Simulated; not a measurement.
# B₂H₂Cl₄: a spread of methods and bases

How do the results and run time of B₂H₂Cl₄ respond when the settings are drawn wide?

Computed with an electronic-structure code, Gaussian basis. Level: the settings change from run to run.

### Step 1. The relaxed structure

An earlier PBE0-D4 in a triple-zeta def2 set relaxation fixed the geometry.

SMILES `Cl[B@H-]1[Cl+][B@H-](Cl)[Cl+]1`, 8 atoms, charge 0, spin multiplicity 1.

Atoms are counted from 1 here; the program's logs count them from 0.

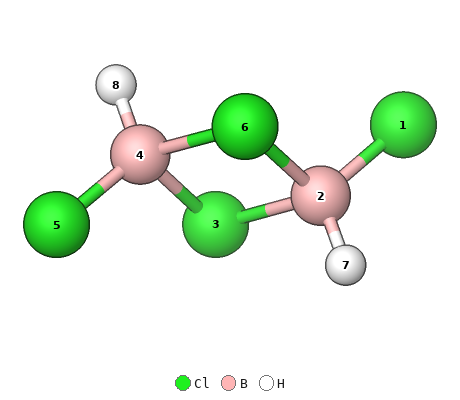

The structure; chlorine green, boron pink, hydrogen white; atoms are numbered from 1 in the order of the file.

Geometry (Å):

```mol
B2Cl4H2
  3D, bonds by distance, orders not assigned

  8  8  0  0  0  0  0  0  0  0999 V2000
    0.8593    0.3726    2.5750 Cl  0  0
    1.0054    0.3422    0.8163 B   0  0
   -0.4145    1.3717   -0.0638 Cl  0  0
   -1.0042   -0.3419   -0.8161 B   0  0
   -0.8757   -0.3776   -2.5760 Cl  0  0
    0.4238   -1.3694    0.0531 Cl  0  0
    2.0423    0.6384    0.3244 H   0  0
   -2.0363   -0.6361   -0.3129 H   0  0
  1  2  8  0
  2  3  8  0
  3  4  8  0
  4  5  8  0
  4  6  8  0
  2  7  8  0
  4  8  8  0
  2  6  8  0
M  END
```

### Step 2. SPW92/ANO-RCC-VTZP

Contents of in.yaml:

```yaml
crystal:
  periodic: [false, false, false]
  atoms:
    - {symbol: Cl, position_ang: [0.859291, 0.372635, 2.575041]}
    - {symbol: B, position_ang: [1.005375, 0.342227, 0.816277]}
    - {symbol: Cl, position_ang: [-0.414519, 1.371738, -0.063797]}
    - {symbol: B, position_ang: [-1.004203, -0.341928, -0.816097]}
    - {symbol: Cl, position_ang: [-0.875739, -0.377621, -2.576020]}
    - {symbol: Cl, position_ang: [0.423776, -1.369406, 0.053101]}
    - {symbol: H, position_ang: [2.042322, 0.638425, 0.324427]}
    - {symbol: H, position_ang: [-2.036304, -0.636070, -0.312923]}
basis:
  gaussian: {orbitals: ANO-RCC-VTZP}
hamiltonian: {xc: {name: SPW92}}
output: {forces: true}
```

Command:

```bash
dft run in.yaml --threads 4 --pin off --events-out ev --progress --plain --max-ram 10444MiB
```

Standard output:

```text
Functional definition: SPW92
  name "SPW92"
  cite "Dirac, Proc. Camb. Phil. Soc. 26, 376 (1930) doi:10.1017/S0305004100016108"
  cite "Slater, Phys. Rev. 81, 385 (1951) doi:10.1103/PhysRev.81.385"
  cite "Perdew & Wang, Phys. Rev. B 45, 13244 (1992) doi:10.1103/PhysRevB.45.13244"
  exchange = slater_x
  correlation = pw_c
1970 factors; their error is unknown
mean field evaluation 1: about -51454.8896 eV, gradient 3.4e1 eV
mean field evaluation 2: about -51449.9767 eV, gradient 5.4e1 eV
mean field evaluation 4: about -51458.1861 eV, gradient 3.4e0 eV
mean field evaluation 8: about -51458.2150 eV, gradient 2.7e-2 eV
mean field evaluation 16: about -51458.1898 eV, gradient 2.3e-5 eV
mean field -51458.18984373 eV, -1891.0535971434 hartree, gradient 2.3e-5 eV, S^2 0.000000; 0 other end points of the search recorded, 0 dependent functions left out
the calculation of the forces begins
reference -51458.18990713 eV, -1891.0535994730 hartree; 40, 40 occupied and 184, 184 virtual orbitals, 1970 factors
Total energy: -51458.18990713 eV, -1891.0535994730 hartree
Relativity: scalar
Atom 0 at     0.859291     0.372635     2.575041 Å, force    -0.004187    -0.011830    -0.243041 eV/Å
Atom 1 at     1.005375     0.342227     0.816277 Å, force    -0.336178    -0.095086     0.170547 eV/Å
Atom 2 at    -0.414519     1.371738    -0.063797 Å, force     0.057056    -0.188123     0.008476 eV/Å
Atom 3 at    -1.004203    -0.341928    -0.816097 Å, force     0.333652     0.094969    -0.174149 eV/Å
Atom 4 at    -0.875739    -0.377621    -2.576020 Å, force     0.006572     0.012208     0.243406 eV/Å
Atom 5 at     0.423776    -1.369406     0.053101 Å, force    -0.057954     0.187758    -0.007597 eV/Å
Atom 6 at     2.042322     0.638425     0.324427 Å, force     0.191768     0.054599    -0.091217 eV/Å
Atom 7 at    -2.036304    -0.636070    -0.312923 Å, force    -0.190729    -0.054494     0.093576 eV/Å
Dipole moment:     0.002060     0.000533    -0.001119 e Å
```

It took 4.9 s on 4 threads of Arm Neoverse V2, shared host; peak memory 0.53 GiB.

Largest force 0.389 eV/Å, dipole 0.01 D.

### Step 3. BHLYP/pcseg-2

This run has D4 dispersion.

Changes to in.yaml since step 2:

```diff
@@ -12,4 +12,3 @@
 basis:
-  gaussian: {orbitals: ANO-RCC-VTZP}
-hamiltonian: {xc: {name: SPW92}}
-output: {forces: true}
+  gaussian: {orbitals: pcseg-2}
+hamiltonian: {xc: {name: BHLYP}, dispersion: d4}
```

Launched as before.

Standard output:

```text
Functional definition: BHLYP
  name "BHLYP"
  cite "Becke, J. Chem. Phys. 98, 1372 (1993) doi:10.1063/1.464304"
  cite "Becke, Phys. Rev. A 38, 3098 (1988) doi:10.1103/PhysRevA.38.3098"
  cite "Lee, Yang & Parr, Phys. Rev. B 37, 785 (1988) doi:10.1103/PhysRevB.37.785"
  parameter a = 0.5
  exchange = (1 - a)*b88_x + a*exact_x
  correlation = lyp_c
1782 factors; their error is unknown
mean field evaluation 1: about -51479.7598 eV, gradient 1.6e1 eV
mean field evaluation 2: about -51480.3779 eV, gradient 8.1e0 eV
mean field evaluation 4: about -51480.5247 eV, gradient 7.0e-1 eV
mean field evaluation 8: about -51481.0861 eV, gradient 6.0e-1 eV
mean field evaluation 16: about -51481.0863 eV, gradient 2.1e-5 eV
mean field -51481.08628012 eV, -1891.8950256608 hartree, gradient 2.1e-5 eV, S^2 0.000000; 0 other end points of the search recorded, 0 dependent functions left out
reference -51481.08646633 eV, -1891.8950325039 hartree; 40, 40 occupied and 184, 184 virtual orbitals, 1782 factors
Total energy: -51481.51629447 eV, -1891.9108283965 hartree
```

Run time: 3.2 s. Hardware: 4 threads of Arm Neoverse V2, shared host; peak memory 0.62 GiB.

### Step 4. r2SCANh/cc-pVTZ

Options: coordinates scaled by 1.05, D3(BJ) with three-body dispersion.

Contents of in.yaml:

```yaml
crystal:
  periodic: [false, false, false]
  atoms:
    - {symbol: Cl, position_ang: [0.902255, 0.391267, 2.703793]}
    - {symbol: B, position_ang: [1.055644, 0.359338, 0.857091]}
    - {symbol: Cl, position_ang: [-0.435245, 1.440325, -0.066987]}
    - {symbol: B, position_ang: [-1.054413, -0.359025, -0.856901]}
    - {symbol: Cl, position_ang: [-0.919526, -0.396502, -2.704821]}
    - {symbol: Cl, position_ang: [0.444965, -1.437876, 0.055756]}
    - {symbol: H, position_ang: [2.144439, 0.670346, 0.340648]}
    - {symbol: H, position_ang: [-2.138119, -0.667873, -0.328569]}
basis:
  gaussian: {orbitals: cc-pVTZ}
hamiltonian: {xc: {name: r2SCANh}, dispersion: d3bjatm}
output: {forces: true}
```

Same command.

Standard output:

```text
Functional definition: r2SCANh
  name "r2SCANh"
  cite "Bursch, Neugebauer, Ehlert & Grimme, J. Chem. Phys. 156, 134105 (2022) doi:10.1063/5.0086040"
  cite "Furness, Kaplan, Ning, Perdew & Sun, J. Phys. Chem. Lett. 11, 8208 (2020) doi:10.1021/acs.jpclett.0c02405"
  cite "Furness, Kaplan, Ning, Perdew & Sun, J. Phys. Chem. Lett. 11, 9248 (2020) doi:10.1021/acs.jpclett.0c03077"
  parent r2scan
  parameter a = 0.1
  parameter k0 = 0.174
  parameter k1 = 0.065
  parameter a1 = 4.9479
  exchange = (1 - a)*r2scan_x(k0 = k0, k1 = k1, a1 = a1) + a*exact_x
  correlation = r2scan_c
1636 factors; their error is unknown
mean field evaluation 1: about -51476.2310 eV, gradient 1.7e1 eV
mean field evaluation 2: about -51476.2025 eV, gradient 1.9e1 eV
mean field evaluation 4: about -51477.1364 eV, gradient 1.5e0 eV
mean field evaluation 8: about -51477.2274 eV, gradient 5.7e-2 eV
mean field evaluation 16: about -51477.2274 eV, gradient 2.0e-5 eV
mean field -51477.22743111 eV, -1891.7532155752 hartree, gradient 2.0e-5 eV, S^2 0.000000; 0 other end points of the search recorded, 0 dependent functions left out
the calculation of the forces begins
reference -51477.22744134 eV, -1891.7532159512 hartree; 40, 40 occupied and 184, 184 virtual orbitals, 1636 factors
Total energy: -51477.31779901 eV, -1891.7565365342 hartree
Atom 0 at     0.902255     0.391267     2.703793 Å, force     0.034410    -0.069172    -1.863087 eV/Å
Atom 1 at     1.055644     0.359338     0.857091 Å, force     0.458843     0.161903     0.494040 eV/Å
Atom 2 at    -0.435245     1.440325    -0.066987 Å, force     0.368310    -1.217348     0.056288 eV/Å
Atom 3 at    -1.054413    -0.359025    -0.856901 Å, force    -0.464845    -0.162528    -0.489273 eV/Å
Atom 4 at    -0.919526    -0.396502    -2.704821 Å, force    -0.015789     0.074398     1.863373 eV/Å
Atom 5 at     0.444965    -1.437876     0.055756 Å, force    -0.375653     1.215393    -0.047441 eV/Å
Atom 6 at     2.144439     0.670346     0.340648 Å, force    -1.299443    -0.373857     0.557310 eV/Å
Atom 7 at    -2.138119    -0.667873    -0.328569 Å, force     1.294166     0.371211    -0.571209 eV/Å
Dipole moment:     0.002273     0.000605    -0.000629 e Å
```

Run time: 8.5 s. Hardware: 4 threads of Arm Neoverse V2, shared host; peak memory 0.84 GiB.

Largest force 1.865 eV/Å, dipole 0.01 D.

### Step 5. SVWN5/x2c-TZVPPall

This run has coordinates scaled by 1.12.

Contents of in.yaml:

```yaml
crystal:
  periodic: [false, false, false]
  atoms:
    - {symbol: Cl, position_ang: [0.962405, 0.417351, 2.884046]}
    - {symbol: B, position_ang: [1.126020, 0.383294, 0.914231]}
    - {symbol: Cl, position_ang: [-0.464261, 1.536347, -0.071453]}
    - {symbol: B, position_ang: [-1.124707, -0.382959, -0.914028]}
    - {symbol: Cl, position_ang: [-0.980827, -0.422936, -2.885142]}
    - {symbol: Cl, position_ang: [0.474629, -1.533734, 0.059473]}
    - {symbol: H, position_ang: [2.287401, 0.715036, 0.363358]}
    - {symbol: H, position_ang: [-2.280661, -0.712398, -0.350473]}
basis:
  gaussian: {orbitals: x2c-TZVPPall}
hamiltonian: {xc: {name: SVWN5}}
```

The command is unchanged.

Standard output:

```text
Functional definition: SVWN5
  name "SVWN5"
  cite "Dirac, Proc. Camb. Phil. Soc. 26, 376 (1930) doi:10.1017/S0305004100016108"
  cite "Slater, Phys. Rev. 81, 385 (1951) doi:10.1103/PhysRev.81.385"
  cite "Vosko, Wilk & Nusair, Can. J. Phys. 58, 1200 (1980) doi:10.1139/p80-159"
  exchange = slater_x
  correlation = vwn5_c
1646 factors; their error is unknown
mean field evaluation 1: about -51454.3562 eV, gradient 2.2e1 eV
mean field evaluation 2: about -51452.7224 eV, gradient 3.3e1 eV
mean field evaluation 4: about -51455.8382 eV, gradient 3.2e0 eV
mean field evaluation 8: about -51455.8594 eV, gradient 3.7e-2 eV
mean field evaluation 16: about -51455.8414 eV, gradient 1.0e-4 eV
mean field -51455.84135350 eV, -1890.9672917193 hartree, gradient 2.7e-5 eV, S^2 0.000000; 0 other end points of the search recorded, 0 dependent functions left out
reference -51455.84139527 eV, -1890.9672932541 hartree; 40, 40 occupied and 218, 218 virtual orbitals, 1646 factors
Total energy: -51455.84139527 eV, -1890.9672932541 hartree
Relativity: scalar
```

It took 1.7 s on 4 threads of Arm Neoverse V2, shared host.

### Step 6. PBEsol/6-31G*

Options: charge -1, multiplicity 2, a point charge of -1.00 e beside it.

Contents of in.yaml:

```yaml
crystal:
  periodic: [false, false, false]
  atoms:
    - {symbol: Cl, position_ang: [0.859291, 0.372635, 2.575041]}
    - {symbol: B, position_ang: [1.005375, 0.342227, 0.816277]}
    - {symbol: Cl, position_ang: [-0.414519, 1.371738, -0.063797]}
    - {symbol: B, position_ang: [-1.004203, -0.341928, -0.816097]}
    - {symbol: Cl, position_ang: [-0.875739, -0.377621, -2.576020]}
    - {symbol: Cl, position_ang: [0.423776, -1.369406, 0.053101]}
    - {symbol: H, position_ang: [2.042322, 0.638425, 0.324427]}
    - {symbol: H, position_ang: [-2.036304, -0.636070, -0.312923]}
basis:
  gaussian: {orbitals: "6-31G*", point_charges: [{charge: -1.00, position_ang: [6.930, 0.191, -0.021]}]}
total_charge: -1
magnetization: {spin_polarized: true, initial_magnetization: 1}
hamiltonian: {xc: {name: PBEsol}}
output: {forces: true}
```

The command is unchanged.

Standard output:

```text
Functional definition: PBEsol
  name "PBEsol"
  cite "Perdew et al., Phys. Rev. Lett. 100, 136406 (2008) doi:10.1103/PhysRevLett.100.136406"
  cite "Perdew, Burke & Ernzerhof, Phys. Rev. Lett. 77, 3865 (1996) doi:10.1103/PhysRevLett.77.3865"
  parent pbesol
  exchange = pbesol_x
  correlation = pbesol_c
1278 factors; their error is unknown
mean field evaluation 1: about -51368.5131 eV, gradient 1.6e1 eV
mean field evaluation 2: about -51367.6962 eV, gradient 2.1e1 eV
mean field evaluation 4: about -51370.4107 eV, gradient 3.1e0 eV
mean field evaluation 8: about -51370.4739 eV, gradient 1.5e-1 eV
mean field evaluation 16: about -51370.4139 eV, gradient 4.1e-4 eV
mean field evaluation 32: about -51370.2885 eV, gradient 9.8e-1 eV
mean field -51370.41388974 eV, -1887.8278903308 hartree, gradient 1.1e-5 eV, S^2 0.752219; 3 other end points of the search recorded, 0 dependent functions left out
the calculation of the forces begins
reference -51370.41392149 eV, -1887.8278914974 hartree; 41, 40 occupied and 69, 70 virtual orbitals, 1278 factors
Total energy: -51370.41392149 eV, -1887.8278914974 hartree
Atom 0 at     0.859291     0.372635     2.575041 Å, force     0.016846     0.088726     1.406894 eV/Å
Atom 1 at     1.005375     0.342227     0.816277 Å, force     0.316841     0.166281    -0.532892 eV/Å
Atom 2 at    -0.414519     1.371738    -0.063797 Å, force    -0.419245     1.579899     0.029712 eV/Å
Atom 3 at    -1.004203    -0.341928    -0.816097 Å, force    -0.008404    -0.243038     0.529147 eV/Å
Atom 4 at    -0.875739    -0.377621    -2.576020 Å, force    -0.183043    -0.100673    -1.453348 eV/Å
Atom 5 at     0.423776    -1.369406     0.053101 Å, force     0.218601    -1.450915    -0.027869 eV/Å
Atom 6 at     2.042322     0.638425     0.324427 Å, force     0.568979     0.188158     0.028359 eV/Å
Atom 7 at    -2.036304    -0.636070    -0.312923 Å, force    -0.763968    -0.234517     0.039019 eV/Å
Dipole moment:     0.190754     0.001178     0.030955 e Å
```

Run time: 3.3 s. Hardware: 4 threads of Arm Neoverse V2, shared host.

Largest force 1.635 eV/Å, ⟨S²⟩ 0.752.

(Continued in part 2 of 2.)
